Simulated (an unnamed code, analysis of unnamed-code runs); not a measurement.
## A hop of O in TaAlO4 (C2/m), charge 0

How high is the barrier when O changes place in TaAlO4 (C2/m)? The case: V_O hop (2.5 Å), charge 0, in a cell of 48 host atoms with 1 O taken out.

Main program and level: unnamed code; plane-wave PAW DFT, LDA; nudged elastic band between two relaxed defect structures.

### Step 1. Set-up

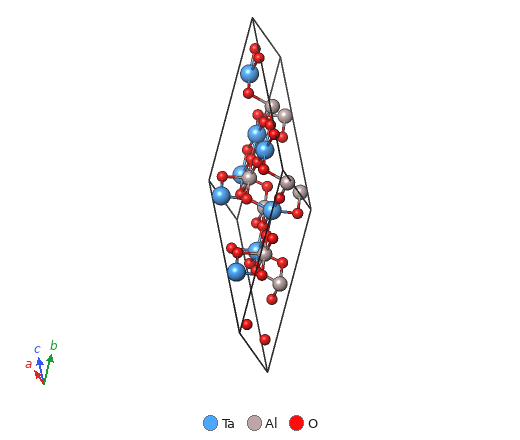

The cell as given, from a free direction (tantalum blue, aluminium light grey, oxygen red). Bonds to atoms that aren't drawn are left out.

The cell holds 47 atoms: 8 Ta, 8 Al and 31 O. Cell: a = 7.420 Å, b = 11.800 Å, c = 12.622 Å, α = 35.2°, β = 95.8°, γ = 78.5°. It derives from TaAlO4 (space group C2/m). Nearest the centre at fractional (0.610, 0.562, 0.640): O20 at 1.24 Å, Al16 at 1.49 Å, Ta3 at 1.63 Å, O44 at 2.37 Å, O26 at 2.38 Å, Al10 at 2.43 Å, O36 at 2.44 Å, O39 at 2.75 Å.

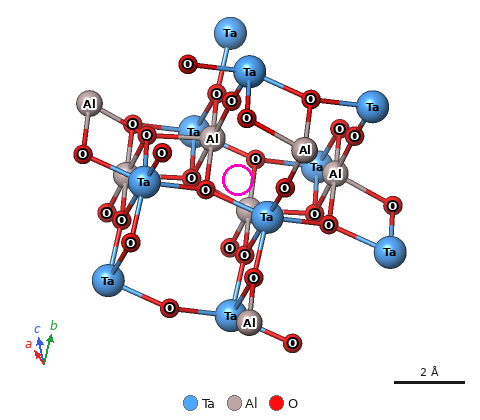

The atoms within 5 Å of the centre. A ring marks the middle of the ideal hop wherever no atom is near it.

The cell's shortest repeat is 7.4 Å.

### Step 2. Relaxation of the start point, charge 0

A barrier is counted from a minimum, so both ends are relaxed first. Small random displacements break the symmetry of the ideal sites, so that the defect can distort if it gains by it.

q0.start/input.yaml reads:

```yaml
crystal:
  lattice:
    - [-1.95138911, 3.74990733, 6.0985647]
    - [10.10038375, 0.0, 6.1005977]
    - [12.05177286, 3.74990733, 0.00203299]
  atoms:
    - { symbol: Ta, position: [0.06302152, 0.16895866, 0.43697848] }
    - { symbol: Ta, position: [0.06302152, 0.16895866, 0.93697848] }
    - { symbol: Ta, position: [0.56302152, 0.66895866, 0.43697848] }
    - { symbol: Ta, position: [0.56302152, 0.66895866, 0.93697848] }
    - { symbol: Ta, position: [0.43697848, 0.33104134, 0.06302152] }
    - { symbol: Ta, position: [0.43697848, 0.33104134, 0.56302152] }
    - { symbol: Ta, position: [0.93697848, 0.83104134, 0.06302152] }
    - { symbol: Ta, position: [0.93697848, 0.83104134, 0.56302152] }
    - { symbol: Al, position: [0.31007227, 0.51089678, 0.18992773] }
    - { symbol: Al, position: [0.31007227, 0.51089678, 0.68992773] }
    - { symbol: Al, position: [0.81007227, 0.01089678, 0.18992773] }
    - { symbol: Al, position: [0.81007227, 0.01089678, 0.68992773] }
    - { symbol: Al, position: [0.18992773, 0.98910322, 0.31007227] }
    - { symbol: Al, position: [0.18992773, 0.98910322, 0.81007227] }
    - { symbol: Al, position: [0.68992773, 0.48910322, 0.31007227] }
    - { symbol: Al, position: [0.68992773, 0.48910322, 0.81007227] }
    - { symbol: O, position: [0.27995597, 0.92200693, 0.22004403] }
    - { symbol: O, position: [0.27995597, 0.92200693, 0.72004403] }
    - { symbol: O, position: [0.77995597, 0.42200693, 0.22004403] }
    - { symbol: O, position: [0.77995597, 0.42200693, 0.72004403] }
    - { symbol: O, position: [0.22004403, 0.57799307, 0.27995597] }
    - { symbol: O, position: [0.22004403, 0.57799307, 0.77995597] }
    - { symbol: O, position: [0.72004403, 0.07799307, 0.27995597] }
    - { symbol: O, position: [0.72004403, 0.07799307, 0.77995597] }
    - { symbol: O, position: [0.40410017, 0.46192015, 0.09589983] }
    - { symbol: O, position: [0.40410017, 0.46192015, 0.59589983] }
    - { symbol: O, position: [0.90410017, 0.96192015, 0.09589983] }
    - { symbol: O, position: [0.90410017, 0.96192015, 0.59589983] }
    - { symbol: O, position: [0.09589983, 0.03807985, 0.40410017] }
    - { symbol: O, position: [0.09589983, 0.03807985, 0.90410017] }
    - { symbol: O, position: [0.59589983, 0.53807985, 0.40410017] }
    - { symbol: O, position: [0.59589983, 0.53807985, 0.90410017] }
    - { symbol: O, position: [0.30752488, 0.16616639, 0.19247512] }
    - { symbol: O, position: [0.30752488, 0.16616639, 0.69247512] }
    - { symbol: O, position: [0.80752488, 0.66616639, 0.19247512] }
    - { symbol: O, position: [0.80752488, 0.66616639, 0.69247512] }
    - { symbol: O, position: [0.19247512, 0.33383361, 0.30752488] }
    - { symbol: O, position: [0.19247512, 0.33383361, 0.80752488] }
    - { symbol: O, position: [0.69247512, 0.83383361, 0.30752488] }
    - { symbol: O, position: [0.69247512, 0.83383361, 0.80752488] }
    - { symbol: O, position: [0.06023121, 0.79760417, 0.43976879] }
    - { symbol: O, position: [0.06023121, 0.79760417, 0.93976879] }
    - { symbol: O, position: [0.56023121, 0.29760417, 0.43976879] }
    - { symbol: O, position: [0.56023121, 0.29760417, 0.93976879] }
    - { symbol: O, position: [0.43976879, 0.70239583, 0.06023121] }
    - { symbol: O, position: [0.93976879, 0.20239583, 0.06023121] }
    - { symbol: O, position: [0.93976879, 0.20239583, 0.56023121] }
basis:
  ecutwfc: 420
  xc_grid: 2
hamiltonian:
  xc: lda
kpoints:
  mp_grid: { grid: [1, 1, 1] }
scf:
  occupations: { method: fixed }
  max_iter: 80
output:
  forces: true
relax:
  f_tol: 0.02
  max_steps: 70
  random_displacement: { amplitude: 0.03, seed: 5820 }
```

On the command line:

```console
dft run input.yaml --threads 4 --pin off --max-ram 7536MiB --backend cpu --events-out ev --progress --plain --runs-dir out
```

Numbers of over 12 decimals in the logs are rounded to 6 here.

Output:

```text
[... repeated set-up lines and file paths are left out, and long positions are rounded to six places ...]
The last accepted step is kept in <dir> (removed where the run ends without a failure and the disk answers)
Engine: dft, aarch64-unknown-linux-gnu
Pseudopotentials: kind: paw
Pseudopotential: Ta, paw, valence charge 13, recommended cutoff 420 eV (normal), Ta.paw
Pseudopotential: Al, paw, valence charge 3, recommended cutoff 420 eV (normal), Al.paw
Pseudopotential: O, paw, valence charge 6, recommended cutoff 420 eV (normal), O.paw
Functional definition: SPW92
  exchange = slater_x
  correlation = pw_c
Crystal: 47 atoms, lattice volume = 551.255 Å³
Basis set: ecut = 420 eV, 10815 PW (Γ), exchange–correlation on 100×160×180 points (8 copies of the dense FFT grid, shifted against one another)
Bands: 204, of which v1, the nominal top of the filled ones, is band 157 counted from 1 (156 counted from 0)
Symmetry: 1 space group operations
k-points: 1
Non-local potential: Ta, projectors of the file, l = 0: 3, l = 1: 2, l = 2: 2, l = 3: 1
Non-local potential: Al, projectors of the file, l = 0: 2, l = 1: 2, l = 2: 1
Non-local potential: O, projectors of the file, l = 0: 2, l = 1: 2, l = 2: 1
PAW form: soft (Blöchl's): semilocal exchange-correlation on the pseudo side does not see the compensation charge
PAW frozen core: Ta, regenerated for the run's functional, and the local potential with it (the file was generated under x = pbe(κ = 0.804, μ = 0.219515), c = pbe(β = 0.066725))
PAW frozen core: Al, regenerated for the run's functional, and the local potential with it (the file was generated under x = pbe(κ = 0.804, μ = 0.219515), c = pbe(β = 0.066725))
PAW frozen core: O, regenerated for the run's functional, and the local potential with it (the file was generated under x = pbe(κ = 0.804, μ = 0.219515), c = pbe(β = 0.066725))
PAW one-centre angular grid: Ta, 590 points (default); XC on 64 Gauss nodes
PAW one-centre angular grid: Al, 110 points (default); XC on 64 Gauss nodes
PAW one-centre angular grid: O, 110 points (default); XC on 64 Gauss nodes
Initial density: superposition of atomic densities (neutral atoms: chi_scale 0, normalization atom), corrected by the library's trained network
Initial wavefunctions: pseudopotential atomic-orbital guess
Functional: x = slater, c = lda
SCF iter   1: F=—  HF=-98838.491716 eV  |F-HF|=—  |Δ(HF+E_count)|=         —  Δρ=2.03e-2  dr2=2.38e0  ethr=1.77e-3  ⟨swp⟩=6.0  Hψ=752  notcnv=0  defer=45
preconditioner: auto → Resta (q_TF=auto, 2.484 Å⁻¹)  ε∞=4.7  [insulator: Δε(μ)=2.139 eV  Ē_g=13.019 eV  n_scr=128 (ndim 8)  ℏωp=25.0 eV  f_vac=0.094  ε∞_Penn≈4.7]
SCF iter   2: F=—  HF=-98837.959804 eV  |F-HF|=—  |Δ(HF+E_count)|=   5.32e-1  Δρ=6.97e-3  dr2=2.07e-1  ethr=7.57e-4  ⟨swp⟩=2.0  Hψ=320  notcnv=0  defer=42
SCF iter   3: F=—  HF=-98837.915234 eV  |F-HF|=—  |Δ(HF+E_count)|=   4.46e-2  Δρ=2.75e-3  dr2=5.28e-2  ethr=6.60e-5  ⟨swp⟩=2.0  Hψ=267  notcnv=0  defer=43
automatic band count: iteration 3 solves 202 bands in place of 204: the levels show a gap, and the empty bands left out lie too high to hold charge; the band table lists the bands solved (type scf.n_extra_bands for more)
SCF iter   4: F=—  HF=-98837.901816 eV  |F-HF|=—  |Δ(HF+E_count)|=   1.34e-2  Δρ=1.63e-3  dr2=1.52e-2  ethr=1.68e-5  ⟨swp⟩=3.0  Hψ=250  notcnv=0  defer=43
SCF iter   5: F=—  HF=-98837.898047 eV  |F-HF|=—  |Δ(HF+E_count)|=   3.77e-3  Δρ=3.18e-4  dr2=9.49e-4  ethr=4.84e-6  ⟨swp⟩=2.0  Hψ=308  notcnv=0  defer=43
SCF iter   6: F=—  HF=-98837.897876 eV  |F-HF|=—  |Δ(HF+E_count)|=   1.71e-4  Δρ=2.17e-4  dr2=2.48e-4  ethr=3.02e-7  ⟨swp⟩=2.0  Hψ=282  notcnv=0  defer=41
SCF iter   7: F=—  HF=-98837.897834 eV  |F-HF|=—  |Δ(HF+E_count)|=   4.25e-5  Δρ=6.18e-5  dr2=2.90e-5  ethr=7.90e-8  ⟨swp⟩=2.0  Hψ=286  notcnv=0  defer=43
SCF iter   8: F=-98837.897834 eV  HF=-98837.897835 eV  |F-HF|=9.33e-7  |Δ(HF+E_count)|=   1.82e-6  Δρ=2.38e-5  dr2=3.53e-6  ethr=3.18e-9  ⟨swp⟩=4.0  Hψ=633  notcnv=0
SCF 1 converged in 8 iterations: F = -98837.897834 eV  dr2 = 3.53e-6
  greatest PAW one-centre occupation: 1.000 electrons in one spin orbital (limit 2), on the Ta atom at site 1 (counted from 0), in its partial waves of l = 0
relax step   1: F+E_penalty+E_count = -98837.89783441 eV  Δ(F+E_penalty+E_count) = +0.000e0 eV  max|allowed force component| = 2.373e0 eV/Å  Δτ_max = 0.0000 Å  (8 SCF iters, dr2 threshold 1.00e-5 eV, accepted)
[... the SCF cycles and remarks between the steps are left out from here to the last step ...]
relax step   2: F+E_penalty+E_count = -98838.29925395 eV  Δ(F+E_penalty+E_count) = -4.014e-1 eV  max|allowed force component| = 6.557e-1 eV/Å  Δτ_max = 0.0398 Å  (6 SCF iters, dr2 threshold 1.00e-4 eV, accepted)
relax step   3: F+E_penalty+E_count = -98838.43066786 eV  Δ(F+E_penalty+E_count) = -1.314e-1 eV  max|allowed force component| = 1.775e-1 eV/Å  Δτ_max = 0.0444 Å  (6 SCF iters, dr2 threshold 2.69e-5 eV, accepted)
relax step   4: F+E_penalty+E_count = -98838.43547706 eV  Δ(F+E_penalty+E_count) = -4.809e-3 eV  max|allowed force component| = 1.292e-1 eV/Å  Δτ_max = 0.0282 Å  (6 SCF iters, dr2 threshold 2.31e-6 eV, accepted)
relax step   5: F+E_penalty+E_count = -98838.43868749 eV  Δ(F+E_penalty+E_count) = -3.210e-3 eV  max|allowed force component| = 2.546e-2 eV/Å  Δτ_max = 0.0115 Å  (6 SCF iters, dr2 threshold 1.22e-6 eV, accepted)
SCF iter   1: F=—  HF=-98838.438924 eV  |F-HF|=—  |Δ(HF+E_count)|=         —  Δρ=1.74e-4  dr2=1.34e-4  ethr=6.00e-7  ⟨swp⟩=2.0  Hψ=343  notcnv=0  defer=43
automatic band count: iteration 1 solves 202 bands in place of 204: the levels show a gap, and the empty bands left out lie too high to hold charge; the band table lists the bands solved (type scf.n_extra_bands for more)
SCF iter   2: F=—  HF=-98838.438915 eV  |F-HF|=—  |Δ(HF+E_count)|=   9.34e-6  Δρ=8.99e-5  dr2=3.65e-5  ethr=4.27e-8  ⟨swp⟩=3.0  Hψ=353  notcnv=0  defer=37
SCF iter   3: F=—  HF=-98838.438883 eV  |F-HF|=—  |Δ(HF+E_count)|=   3.14e-5  Δρ=4.97e-5  dr2=1.14e-5  ethr=1.16e-8  ⟨swp⟩=2.0  Hψ=306  notcnv=0  defer=37
SCF iter   4: F=—  HF=-98838.438881 eV  |F-HF|=—  |Δ(HF+E_count)|=   2.47e-6  Δρ=9.00e-6  dr2=5.51e-7  ethr=3.62e-9  ⟨swp⟩=2.0  Hψ=267  notcnv=0  defer=37
SCF iter   5: F=—  HF=-98838.438881 eV  |F-HF|=—  |Δ(HF+E_count)|=   9.39e-8  Δρ=4.77e-6  dr2=1.25e-7  ethr=3.18e-11  ⟨swp⟩=5.0  Hψ=644  notcnv=0
SCF iter   6: F=-98838.438881 eV  HF=-98838.438881 eV  |F-HF|=8.08e-9  |Δ(HF+E_count)|=   2.19e-8  Δρ=1.81e-6  dr2=1.93e-8  ethr=3.18e-11  ⟨swp⟩=4.0  Hψ=602  notcnv=0
SCF 6 converged in 6 iterations: F = -98838.438881 eV  dr2 = 1.93e-8
relax step   6: F+E_penalty+E_count = -98838.43888088 eV  Δ(F+E_penalty+E_count) = -1.934e-4 eV  max|allowed force component| = 1.152e-2 eV/Å  Δτ_max = 0.0034 Å  (6 SCF iters, accepted)
SCF converged after 6 iterations
Free energy (F): -98838.438881 eV
Harris-Foulkes:  -98838.438881 eV  (|F-HF|=8.08e-9)
Internal energy: -98838.438881 eV  (E = F + TS)
E sigma→0 (E₀):  -98838.438881 eV
Fermi energy:    9.093939 eV
--- Per-component energies (eV) ---
  E_band       = -2147.886692
  E_kinetic    = 8571.814606
  E_local      = -21790.083209  (includes V_loc(G=0)·N_el)
  E_nonlocal   = 1797.424775
  E_hartree    = 8088.208229
  E_xc         = -4302.603404
  E_vxc        = -4764.590421  (∫ρ·V_xc dr)
  E_paw        = -73317.364803  (= ΣΔE_a)
  E_vpaw       = -2138.948394  (= ΣTr[D̂ρ^β])
  E_aug_tail   = 0.079616  (compensation charges beyond the density's cutoff)
  E_ewald      = -17891.436211
  E_core_change = 5.521521  (= ΣΔE_core)
  E_smearing   = -0.000000  (= −TS)
  E_closure    = -0.000000  (closes the sum)
  Σ components = -98838.438881   (vs F -98838.438881, Δ=0.00e0)
--- Forces (eV/Å), atoms counted from 1 ---
  atom   1  Ta     0.00451286     0.00243523     0.00387116
  atom   2  Ta    -0.00172706     0.00037135    -0.00462848
  atom   3  Ta    -0.00617945     0.00059879    -0.01152259
  [... 6 atoms left out ...]
  atom  10  Al    -0.00737324    -0.00143673    -0.00421582
  [... 5 atoms left out ...]
  atom  16  Al     0.00334803     0.00152307     0.00212091
  atom  17  O      0.00042113    -0.00031359     0.00055021
  [... 2 atoms left out ...]
  atom  20  O      0.00043795    -0.00093370     0.00134505
  [... 5 atoms left out ...]
  atom  26  O      0.00418070    -0.00013030     0.00125264
  [... 9 atoms left out ...]
  atom  36  O      0.00031181    -0.00112466    -0.00082764
  [... 2 atoms left out ...]
  atom  39  O      0.00043485     0.00022248     0.00517181
  [... 4 atoms left out ...]
  atom  44  O      0.00293265    -0.00215614    -0.00033147
  [... 1 atom left out ...]
  atom  46  O      0.00236692     0.00047816    -0.00064662
  [... 1 atom left out ...]
  max |Σ_I F_I| component: 1.91e-5 eV/Å
--- Relaxed structure (6 steps of the walk, 6 accepted, 0 SCFs on fresh bases) ---
  F+E_penalty+E_count = -98838.43888088 eV   max|allowed force component| = 1.152e-2 eV/Å
  atoms:
    - { symbol: Ta, position: [0.062509, 0.168853, 0.436067] }
    - { symbol: Ta, position: [0.063297, 0.168013, 0.935902] }
    - { symbol: Ta, position: [0.562147, 0.671134, 0.437043] }
    [... 6 atoms left out ...]
    - { symbol: Al, position: [0.309577, 0.510428, 0.689635] }
    [... 5 atoms left out ...]
    - { symbol: Al, position: [0.694443, 0.484581, 0.813738] }
    - { symbol: O, position: [0.279533, 0.925354, 0.218179] }
    [... 2 atoms left out ...]
    - { symbol: O, position: [0.781026, 0.423824, 0.719671] }
    [... 5 atoms left out ...]
    - { symbol: O, position: [0.403218, 0.463830, 0.595971] }
    [... 9 atoms left out ...]
    - { symbol: O, position: [0.810285, 0.662999, 0.694707] }
    [... 2 atoms left out ...]
    - { symbol: O, position: [0.692005, 0.836107, 0.307192] }
    [... 4 atoms left out ...]
    - { symbol: O, position: [0.559591, 0.300864, 0.936170] }
    [... 1 atom left out ...]
    - { symbol: O, position: [0.937967, 0.202221, 0.061181] }
    [... 1 atom left out ...]
```

Elapsed: 12 s, on 4 threads of Arm Neoverse V2, shared host; peak memory 0.65 GiB; 45 s of CPU time.

Step by step:

```
step  energy less that of the first step (eV)  largest force component (eV/Å)
   1                                   0.0000                          2.3731
   2                                  -0.4014                          0.6557
   3                                  -0.5328                          0.1775
   4                                  -0.5376                          0.1292
   5                                  -0.5409                          0.0255
   6                                  -0.5410                          0.0115
```

The atoms that moved most (Å, from the sites as typed, ahead of the random displacement, the mean shift of all atoms taken out):

```
atom      dx      dy      dz  length
 O31   0.014   0.000  -0.044   0.046
Al13  -0.012  -0.034   0.001   0.036
Al16  -0.012   0.034   0.001   0.036
 O22  -0.004   0.000   0.034   0.034
 O21   0.017  -0.001  -0.018   0.025
 O33  -0.012  -0.022  -0.002   0.025
 O24   0.017   0.002  -0.018   0.025
 Ta2  -0.025   0.000  -0.003   0.025
```

Neighbours of O20 at the end:

```
atom  distance (Å)
Al16         1.923
 Ta3         1.949
 Ta2         1.949
 O46         2.473
 O36         2.630
 O44         2.766
 O38         2.785
 O39         2.797
 O27         2.804
 O26         2.811
```

Numbers from this step:

| Item | Value |
| --- | --- |
| free energy | -98838.4389 eV |
| largest move from the ideal geometry of this structure, a common shift of the far atoms taken out | 0.04479 Å |

The relaxation gained 0.541 eV and ended with a largest force component of 0.012 eV/Å.

(Continued in part 2 of 4.)

[Logs are printed without paths, hosts, clocks, repeated set-up lines and the standing remarks that a program may print on its own settings, such as how far it seeks lower states.]

[Hosts, paths, dates, database ids (printed as entryN), source tags and the programs' standing remarks are cut or masked in the printed files.]
